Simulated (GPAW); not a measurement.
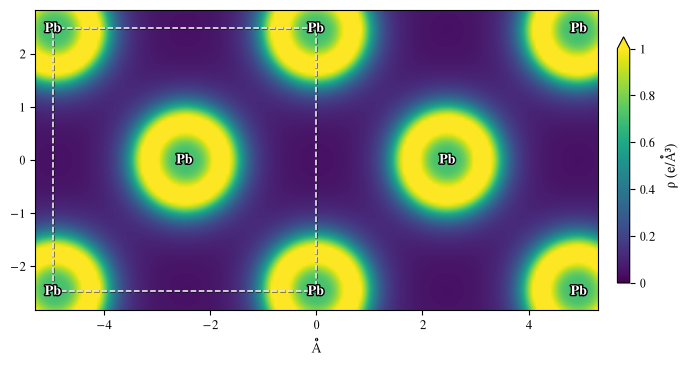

The picture shows: Pb. Valence pseudo-density on the (010) plane of the conventional cell.

Space group Fm-3m.

Theory: GPAW Kohn-Sham DFT of a periodic cell, PBE, GPAW PAW data sets (gpaw-data 1.2.1) in GPAW 26.7.0.

### What do the fields say about this system?

- Atoms in the plane: Pb.
- Pb–Pb (3.50 Å): ρ at the midpoint is about 0.12 e/Å³.
- Between the atoms the lowest density in this plane is 0.05 e/Å³.

Timing: the GPAW run behind this took 49 s of wall time on one thread of Arm Neoverse V1. The host was shared with other jobs.
